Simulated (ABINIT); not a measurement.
# B2O3 (Cmc2_1): G0W0 with ABINIT, start to end, part 2 of 3

Aim: the G0W0 gap of B2O3 (Cmc2_1) on LDA, step by step.

ABINIT 10.8.3; LDA and many-body steps on it, plane waves. Known limits of the many-body steps: not at the basis limit; coarse k mesh.

So far. Step 2 (Ground state): The gap is indirect, with the least direct gap 0.29 eV higher.

### Step 3. Bands along the symmetry lines

Level of this step: DFT, LDA, plane waves, norm-conserving pseudopotentials (ABINIT).

The cheap functional maps the bands first; the places of the edges decide which points the dearer methods must see.

Input file run.abi:

```
acell 3*1.0 Angstrom
rprim 
  3.908652957500 -2.309224812200 0.000000000000
  3.908652957500 2.309224812200 0.000000000000
  0.000000000000 0.000000000000 4.133428500000
ntypat 2
znucl 5 8
natom 10
typat 1 1 1 1 2 2 2 2 2 2
xred 
  0.324448730000 0.005559930000 0.432205470000
  0.675551270000 0.994440070000 0.932205470000
  0.005559930000 0.324448730000 0.932205470000
  0.994440070000 0.675551270000 0.432205470000
  0.245118930000 0.754881070000 0.499814370000
  0.754881070000 0.245118930000 0.999814370000
  0.660523020000 0.921122190000 0.581586350000
  0.339476980000 0.078877810000 0.081586350000
  0.921122190000 0.660523020000 0.081586350000
  0.078877810000 0.339476980000 0.581586350000
pp_dirpath "pseudos"
pseudos "B.upf, O.upf"
ecut 36
iscf -2
irdden 1
kptopt 0
nkpt 48
kpt 
  0.00000000 0.00000000 0.00000000
  0.12500000 0.12500000 0.00000000
  0.25000000 0.25000000 0.00000000
  0.37500000 0.37500000 0.00000000
  0.50000000 0.50000000 0.00000000
  0.54068485 0.45931515 0.00000000
  0.58136970 0.41863030 0.00000000
  0.62205455 0.37794545 0.00000000
  0.66273940 0.33726060 0.00000000
  0.33726060 -0.33726060 0.00000000
  0.25294545 -0.25294545 0.00000000
  0.16863030 -0.16863030 0.00000000
  0.08431515 -0.08431515 0.00000000
  0.00000000 0.00000000 0.00000000
  0.00000000 0.00000000 -0.12500000
  0.00000000 0.00000000 -0.25000000
  0.00000000 0.00000000 -0.37500000
  0.00000000 0.00000000 -0.50000000
  0.08431515 -0.08431515 -0.50000000
  0.16863030 -0.16863030 -0.50000000
  0.25294545 -0.25294545 -0.50000000
  0.33726060 -0.33726060 -0.50000000
  0.66273940 0.33726060 -0.50000000
  0.62205455 0.37794545 -0.50000000
  0.58136970 0.41863030 -0.50000000
  0.54068485 0.45931515 -0.50000000
  0.50000000 0.50000000 -0.50000000
  0.50000000 0.50000000 -0.37500000
  0.50000000 0.50000000 -0.25000000
  0.50000000 0.50000000 -0.12500000
  0.50000000 0.50000000 0.00000000
  0.00000000 0.00000000 0.00000000
  0.12500000 0.00000000 0.00000000
  0.25000000 0.00000000 0.00000000
  0.37500000 0.00000000 0.00000000
  0.50000000 0.00000000 0.00000000
  0.50000000 0.00000000 -0.12500000
  0.50000000 0.00000000 -0.25000000
  0.50000000 0.00000000 -0.37500000
  0.50000000 0.00000000 -0.50000000
  0.37500000 0.00000000 -0.50000000
  0.25000000 0.00000000 -0.50000000
  0.12500000 0.00000000 -0.50000000
  0.00000000 0.00000000 -0.50000000
  0.12500000 0.12500000 -0.50000000
  0.25000000 0.25000000 -0.50000000
  0.37500000 0.37500000 -0.50000000
  0.50000000 0.50000000 -0.50000000
istwfk *1
nband 38
nbdbuf 9
tolwfr 1e-07
nstep 50
prtwf 0
prtvol 0
indata_prefix "in"
outdata_prefix "out"
tmpdata_prefix "tmp"
```

Command:

```bash
$ OMP_NUM_THREADS=1 mpirun -n 8 abinit run.abi > log
```

Numbers of over 12 decimals in the logs are rounded to 6 here.

The program printed:

```text
.Version 10.8.3 of ABINIT. v10.8.2 released Aug 2026.

 Symmetries : space group Cm c 2_1 (# 36); Bravais oC (1-face-center ortho.)
[... echo of the input left out ...]
== DATASET  1 ==================================================================
-   mpi_nproc: 8, omp_nthreads: 1 (-1 if OMP is not activated)

--- !DatasetInfo
iteration_state: {dtset: 1, }
dimensions: {natom: 10, nkpt: 48, mband: 38, nsppol: 1, nspinor: 1, nspden: 1, mpw: 5222, }
cutoff_energies: {ecut:  36.0, pawecutdg:  -1.0, }
electrons: {nelect:   4.80000000E+01, charge:   0.00000000E+00, occopt:   1.00000000E+00, tsmear:   1.00000000E-02, }

 Real(R)+Recip(G) space primitive vectors, cartesian coordinates (Bohr,Bohr^-1):
 R(1)=  7.3862836 -4.3638025  0.0000000  G(1)=  0.0676930 -0.1145790  0.0000000
 R(2)=  7.3862836  4.3638025  0.0000000  G(2)=  0.0676930  0.1145790  0.0000000
 R(3)=  0.0000000  0.0000000  7.8110478  G(3)=  0.0000000  0.0000000  0.1280238
 Unit cell volume ucvol=  5.0353580E+02 bohr^3
 Angles (23,13,12)=  9.00000000E+01  9.00000000E+01  6.11490279E+01 degrees

 getcut: wavevector=  0.0000  0.0000  0.0000  ngfft=  48  48  45
         ecut(hartree)=     36.000   => boxcut(ratio)=   2.07192

--- Pseudopotential description ------------------------------------------------
- B Generated using ONCVPSP code by D. R. Hamann
-  5.00000   3.00000  180309                  znucl, zion, pspdat
12 -1012 1 -1 1498                            pspcod,pspxc,lmax,lloc,mmax
     nproj     2     2     0
  pspatm : epsatm=    3.19369156
         --- l  ekb(1:nproj) -->
             0    8.437831    1.245441
             1   -3.670611   -0.766497
 pspatm: atomic psp has been read  and splines computed

- O Generated using ONCVPSP code by D. R. Hamann
-  8.00000   6.00000  201201                  znucl, zion, pspdat
12 -1012 2 -1 926                             pspcod,pspxc,lmax,lloc,mmax
     nproj     2     2     1
  pspatm : epsatm=    6.27558587
         --- l  ekb(1:nproj) -->
             0    6.026028    0.816167
[...]
2   -1.033686
 pspatm: atomic psp has been read  and splines computed

--------------------------------------------------------------------------------

================================================================================
 prteigrs : about to open file out_EIG
 Non-SCF case, kpt    1 (  0.00000  0.00000  0.00000), residuals and eigenvalues=
  2.09E-08  1.51E-08  6.92E-08  1.71E-08  2.41E-08  1.79E-08  8.49E-08  1.92E-08
  3.95E-08  5.53E-08  4.66E-08  6.73E-08  3.98E-08  2.08E-08  2.64E-08  2.02E-08
  8.56E-08  2.26E-08  4.54E-08  3.50E-08  6.32E-08  5.26E-08  6.62E-08  3.90E-08
[...]
1.15E-07  8.73E-05  1.26E-04  9.12E-05  2.58E-04  1.07E-03
 -6.9597E-01 -5.8491E-01 -5.8039E-01 -5.7191E-01 -5.3952E-01 -5.3546E-01
 -2.6114E-01 -2.4631E-01 -2.3927E-01 -1.8659E-01 -1.6681E-01 -1.4537E-01
[...]
--- !ResultsGS
iteration_state: {dtset: 1, }
comment   : Summary of ground state results
lattice_vectors:
- [  7.3862836,  -4.3638025,   0.0000000, ]
- [  7.3862836,   4.3638025,   0.0000000, ]
- [  0.0000000,   0.0000000,   7.8110478, ]
lattice_lengths: [   8.57904,    8.57904,    7.81105, ]
lattice_angles: [ 90.000,  90.000,  61.149, ] # degrees, (23, 13, 12)
lattice_volume:   5.0353580E+02
convergence: {deltae:  0.000E+00, res2:  0.000E+00, residm:  9.962E-08, diffor:  0.000E+00, }
etotal    :  -1.11314792E+02
entropy   :   0.00000000E+00
fermie    :   1.05660548E-01
cartesian_stress_tensor: null
pressure_GPa: null
xred      :
- [  3.2445E-01,   5.5599E-03,   4.3221E-01,  B]
- [  6.7555E-01,   9.9444E-01,   9.3221E-01,  B]
- [  5.5599E-03,   3.2445E-01,   9.3221E-01,  B]
- [  9.9444E-01,   6.7555E-01,   4.3221E-01,  B]
- [  2.4512E-01,   7.5488E-01,   4.9981E-01,  O]
- [  7.5488E-01,   2.4512E-01,   9.9981E-01,  O]
- [  6.6052E-01,   9.2112E-01,   5.8159E-01,  O]
- [  3.3948E-01,   7.8878E-02,   8.1586E-02,  O]
- [  9.2112E-01,   6.6052E-01,   8.1586E-02,  O]
- [  7.8878E-02,   3.3948E-01,   5.8159E-01,  O]
cartesian_forces: null
force_length_stats: {min: null, max: null, mean: null, }

 Integrated electronic density in atomic spheres:
 ------------------------------------------------
 Atom  Sphere_radius  Integrated_density
[...]
================================================================================

 ----iterations are completed or convergence reached----

 Mean square residual over all n,k,spin=   51.313E-09; max=  99.620E-09
 reduced coordinates (array xred) for   10 atoms
[...]
0.921122190000      0.660523020000      0.081586350000
       0.078877810000      0.339476980000      0.581586350000

 cartesian coordinates (angstrom) at end:
    1      1.289889    -0.736386     1.786490
    2      6.527417     0.736386     3.853205
    3      1.289889     0.736386     3.853205
[...]
9      6.182102    -0.601782     0.337231
   10      1.635204     0.601782     2.403946
 length scales=  1.889726125908  1.889726125908  1.889726125908 bohr
              =  1.000000000000  1.000000000000  1.000000000000 angstroms
 prteigrs : about to open file out_EIG
 Eigenvalues (hartree) for nkpt=  48  k points:
 kpt#   1, nband= 38, wtk=  1.00000, kpt=  0.0000  0.0000  0.0000 (reduced coord)
[...]
kpt#   2, nband= 38, wtk=  1.00000, kpt=  0.1250  0.1250  0.0000 (reduced coord)
[...]
kpt#   3, nband= 38, wtk=  1.00000, kpt=  0.2500  0.2500  0.0000 (reduced coord)
[...]
kpt#  47, nband= 38, wtk=  1.00000, kpt=  0.3750  0.3750 -0.5000 (reduced coord)
[...]
0.58892    0.58893    0.61105    0.61111    0.66402    0.69036
 kpt#  48, nband= 38, wtk=  1.00000, kpt=  0.5000  0.5000 -0.5000 (reduced coord)
[...]
-0.00849   -0.00849    0.04688    0.04688    0.05782    0.05782    0.08579    0.08579
   0.44511    0.44511    0.45313    0.45313    0.53898    0.53898    0.54103    0.54103
   0.59812    0.59813    0.60382    0.60383    0.66361    0.66399

== END DATASET(S) ==============================================================
================================================================================

 -outvars: echo values of variables after computation  --------
            nband          38
             nkpt          48
          spgroup          36
 [... the other variables as echoed above ...]

 Calculation completed.
```

The job ended after 24 s (8 MPI ranks of Arm Neoverse V1, shared host; peak memory 0.66 GiB).

Numbers from this step:

- gap: 8.453 eV
- k of the valence top: 0, 0, -0.375
- k of the conduction bottom: 0, 0, 0
- least direct gap: 8.726 eV

The gap is 8.453 eV, +0.019 eV from the run before at this level.

Electronic bands along the path, in eV, zero at the top of the highest filled band:

| point | band 21 | band 22 | band 23 | band 24 | band 25 | band 26 | band 27 | band 28 |
| --- | --- | --- | --- | --- | --- | --- | --- | --- |
| Γ | -1.43 | -0.64 | -0.30 | -0.27 | 8.45 | 8.98 | 9.51 | 10.34 |
| Y | -0.89 | -0.79 | -0.77 | -0.43 | 9.03 | 9.40 | 9.56 | 10.12 |
| F0 | -1.15 | -0.84 | -0.80 | -0.39 | 8.68 | 9.42 | 10.20 | 11.11 |
| jump to Δ0 | -1.15 | -0.84 | -0.80 | -0.39 | 8.68 | 9.42 | 10.20 | 11.11 |
| Γ | -1.43 | -0.64 | -0.30 | -0.27 | 8.45 | 8.98 | 9.51 | 10.34 |
| Z | -0.82 | -0.82 | -0.03 | -0.03 | 8.88 | 8.88 | 10.50 | 10.50 |
| B0 | -1.13 | -1.13 | -0.41 | -0.41 | 9.26 | 9.26 | 9.85 | 9.85 |
| jump to G0 | -1.13 | -1.13 | -0.41 | -0.41 | 9.26 | 9.26 | 9.85 | 9.85 |
| T | -1.28 | -1.28 | -0.52 | -0.52 | 9.26 | 9.26 | 9.47 | 9.47 |
| Y | -0.89 | -0.79 | -0.77 | -0.43 | 9.03 | 9.40 | 9.56 | 10.12 |
| jump to Γ | -1.43 | -0.64 | -0.30 | -0.27 | 8.45 | 8.98 | 9.51 | 10.34 |
| S | -1.41 | -0.79 | -0.45 | -0.22 | 9.47 | 9.57 | 9.62 | 10.36 |
| R | -0.55 | -0.55 | -0.34 | -0.34 | 9.36 | 9.36 | 10.20 | 10.20 |
| Z | -0.82 | -0.82 | -0.03 | -0.03 | 8.88 | 8.88 | 10.50 | 10.50 |
| T | -1.28 | -1.28 | -0.52 | -0.52 | 9.26 | 9.26 | 9.47 | 9.47 |

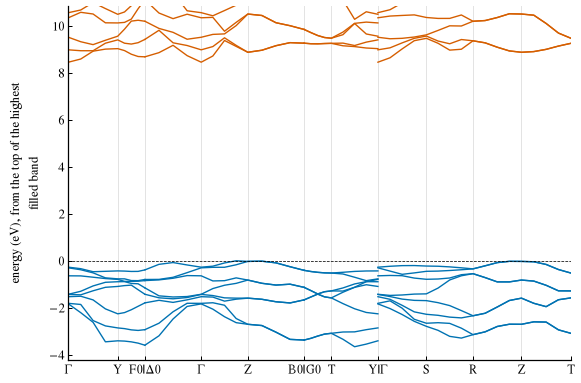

Electronic bands along the path; lines of filled and empty bands in two colours.

### Step 4. Empty states on the mesh, 3×3×2 mesh, 148 bands

The sums over transitions need many empty states on a uniform mesh; this step solves for them.

Input file run.abi:

```
acell 3*1.0 Angstrom
rprim 
  3.908652957500 -2.309224812200 0.000000000000
  3.908652957500 2.309224812200 0.000000000000
  0.000000000000 0.000000000000 4.133428500000
ntypat 2
znucl 5 8
natom 10
typat 1 1 1 1 2 2 2 2 2 2
xred 
  0.324448730000 0.005559930000 0.432205470000
  0.675551270000 0.994440070000 0.932205470000
  0.005559930000 0.324448730000 0.932205470000
  0.994440070000 0.675551270000 0.432205470000
  0.245118930000 0.754881070000 0.499814370000
  0.754881070000 0.245118930000 0.999814370000
  0.660523020000 0.921122190000 0.581586350000
  0.339476980000 0.078877810000 0.081586350000
  0.921122190000 0.660523020000 0.081586350000
  0.078877810000 0.339476980000 0.581586350000
pp_dirpath "pseudos"
pseudos "B.upf, O.upf"
ecut 36
ngkpt 3 3 2
nshiftk 1
shiftk 0 0 0
kptopt 1
chksymbreak 0
irdden 1
istwfk *1
nband 148
prtvol 0
optdriver 6
gwr_task "HDIAGO"
paral_kgb 0
occopt 1
indata_prefix "in"
outdata_prefix "out"
tmpdata_prefix "tmp"
```

The program printed:

```text
[banner, memory and clock lines left out]
.Version 10.8.3 of ABINIT. v10.8.2 released Aug 2026.

 Symmetries : space group Cm c 2_1 (# 36); Bravais oC (1-face-center ortho.)
[... echo of the input left out ...]
== DATASET  1 ==================================================================
-   mpi_nproc: 8, omp_nthreads: 1 (-1 if OMP is not activated)

--- !DatasetInfo
iteration_state: {dtset: 1, }
dimensions: {natom: 10, nkpt: 8, mband: 148, nsppol: 1, nspinor: 1, nspden: 1, mpw: 5220, }
cutoff_energies: {ecut:  36.0, pawecutdg:  -1.0, }
electrons: {nelect:   4.80000000E+01, charge:   0.00000000E+00, occopt:   1.00000000E+00, tsmear:   1.00000000E-02, }

.Using double precision arithmetic; gwpc =  8

- Reading GS density from: in_DEN

--- Pseudopotential description ------------------------------------------------
- B Generated using ONCVPSP code by D. R. Hamann
-  5.00000   3.00000  180309                  znucl, zion, pspdat
12 -1012 1 -1 1498                            pspcod,pspxc,lmax,lloc,mmax
     nproj     2     2     0
  pspatm : epsatm=    3.19369156
         --- l  ekb(1:nproj) -->
             0    8.437831    1.245441
             1   -3.670611   -0.766497
 pspatm: atomic psp has been read  and splines computed

- O Generated using ONCVPSP code by D. R. Hamann
-  8.00000   6.00000  201201                  znucl, zion, pspdat
12 -1012 2 -1 926                             pspcod,pspxc,lmax,lloc,mmax
     nproj     2     2     1
  pspatm : epsatm=    6.27558587
         --- l  ekb(1:nproj) -->
             0    6.026028    0.816167
             1   -4.798959   -1.172522
             2   -1.033686
 pspatm: atomic psp has been read  and splines computed

   2.42055751E+03                                ecore*ucvol(ha*bohr**3)

 Total charge density [el/Bohr^3]
)     Maximum=    1.0400E+00  at reduced coord.    0.9792    0.6667    0.0667
)     Minimum=    2.5479E-03  at reduced coord.    0.3333    0.6667    0.9778
   Integrated=    4.8000E+01

 === KS gaps after direct diagonalization ===
 Indirect band gap semiconductor
 Fundamental gap:     8.480 (eV)
   VBM:     2.829 (eV) at k: [ 0.0000E+00,  0.0000E+00,  5.0000E-01]
   CBM:    11.310 (eV) at k: [ 0.0000E+00,  0.0000E+00,  0.0000E+00]
 Direct gap:         8.726 (eV) at k: [ 0.0000E+00,  0.0000E+00,  0.0000E+00]

== END DATASET(S) ==============================================================

 -outvars: echo values of variables after computation  --------
           etotal      0.0000000000E+00
            nband         148
             nkpt           8
          spgroup          36
 [... the other variables as echoed above ...]

 Calculation completed.
```

Run time: 1.7 min. Hardware: 8 MPI ranks; peak memory 12 GiB; 14 min of CPU time.

This step gave:

```yaml
gap: 8.480 eV
k_of_the_valence_top: 0, 0, 0.5
k_of_the_conduction_bottom: 0, 0, 0
least_direct_gap: 8.726 eV
k_points_computed: 8
lowest_point_of_the_top_converged_band_above_the_valence_top: 69.0398 eV
```

On this mesh the gap is 8.480 eV. The earlier step found 8.434 eV, so this mesh misses an edge.

### Step 5. Screening, 3×3×2 mesh, 140 bands, screening to 106.1 eV

The RPA dielectric matrix is built and inverted for each q.

This step: RPA screening on LDA, plane waves, norm-conserving pseudopotentials.

Changes to run.abi since step 4:

```diff
@@ -28,10 +28,11 @@
 chksymbreak 0
-irdden 1
 istwfk *1
-nband 148
-prtvol 0
-optdriver 6
-gwr_task "HDIAGO"
-paral_kgb 0
 occopt 1
+irdwfk 1
+optdriver 3
+nband 140
+ecuteps 3.9
+inclvkb 2
+awtr 1
+symchi 1
 indata_prefix "in"
```

The program printed:

```text
.Version 10.8.3 of ABINIT. v10.8.2 released Aug 2026.

 Symmetries : space group Cm c 2_1 (# 36); Bravais oC (1-face-center ortho.)
[... echo of the input left out ...]
== DATASET  1 ==================================================================
-   mpi_nproc: 8, omp_nthreads: 1 (-1 if OMP is not activated)

--- !DatasetInfo
iteration_state: {dtset: 1, }
dimensions: {natom: 10, nkpt: 8, mband: 140, nsppol: 1, nspinor: 1, nspden: 1, mpw: 5220, }
cutoff_energies: {ecut:  36.0, pawecutdg:  -1.0, }
electrons: {nelect:   4.80000000E+01, charge:   0.00000000E+00, occopt:   1.00000000E+00, tsmear:   1.00000000E-02, }

 SCREENING: Calculation of the susceptibility and dielectric matrices

 Based on a program developped by R.W. Godby, V. Olevano, G. Onida, and L. Reining.
 Incorporated in ABINIT by V. Olevano, G.-M. Rignanese, and M. Torrent.
.Using double precision arithmetic ; gwpc =  8

[... cell and pseudopotentials left out ...]
--------------------------------------------------------------------------------

 ==== K-mesh for the wavefunctions ====
 Number of points in the irreducible wedge :     8
[... list of points left out ...]
 Together with  4 symmetry operations and time-reversal symmetry
 yields    18 points in the full Brillouin Zone.

 ==== Q-mesh for the screening function ====
 Number of points in the irreducible wedge :     8
[... list of points left out ...]
 Together with  4 symmetry operations and time-reversal symmetry
 yields    18 points in the full Brillouin Zone.

 setmesh: FFT mesh size selected  =    36x   36x   30
          total number of points  =        38880

 vcoul_init : cutoff-mode = AUXILIARY_FUNCTION
 q-points for optical limit:   1
     1)      0.000010    0.000020    0.000030

- screening: taking advantage of time-reversal symmetry
- Maximum band index for partially occupied states nbvw = 24
- Remaining bands to be divided among processors   nbcw = 116
- Number of bands treated by each node ~14

 Number of electrons calculated from density =   48.0000; Expected =   48.0000
 average of density, n =  0.095326
 r_s =    1.3580
 omega_plasma =   29.7825 [eV]

 calculating chi0 at frequencies [eV] :
  1    0.000000E+00    0.000000E+00
  2    0.000000E+00    2.978249E+01

--------------------------------------------------------------------------------
  q-point number  1        q = ( 0.000000, 0.000000, 0.000000) [r.l.u.]
--------------------------------------------------------------------------------
[... chi0 elements left out ...]
 For q-point:  0.000010 0.000020 0.000030
  dielectric constant =   2.9481
  dielectric constant without local fields =   3.1047

  Average fulfillment of the sum rule on Im[epsilon] for q-point    1 :     64.43  [%]
[... wings left out ...]
  q-point number  2        q = ( 0.333333, 0.000000, 0.000000) [r.l.u.]
--------------------------------------------------------------------------------
[... chi0 elements left out ...]
  Average fulfillment of the sum rule on Im[epsilon] for q-point    2 :     72.24  [%]

 [... 6 further q-points ...]
```

Wall time 38 s (8 MPI ranks); peak memory 2.4 GiB; 5.1 min of CPU time.

Numbers from this step:

| Property | Result |
| --- | --- |
| ε∞ with local fields, on this mesh, along the program's q direction | 2.948 |
| the same without local fields | 3.105 |
| plasma frequency | 29.78 eV |
| plane waves in the screening matrix | 187 |

Local fields lower ε∞ by 5 %. On a Γ-centred mesh this coarse the value itself is usually too large, while a short band sum pulls it down.

(Continued in part 3 of 3.)

[Paths, hosts, dates, memory and timing lines, banners, echoed tables and standing remarks are left out of the program output.]

[Logs are printed without paths, hosts, clocks, repeated set-up lines and the standing remarks that a program may print on its own settings, such as how far it seeks lower states.]

[Runs of the session that timed out or met a known fault of the program may be left out.]

[Hosts, paths, dates, database ids (printed as entryN), source tags and the programs' standing remarks are cut or masked in the printed files.]

[G0W0 gaps are taken among the corrected bands and points alone; a level outside them can change the order at an edge.]

[Where the unnamed code stands beside ABINIT at settings called matched, ABINIT's density can come from a denser mesh and the files from another edition; pairs whose starting gaps differed by over 0.03 eV were left out, so agreement reads better than it is.]
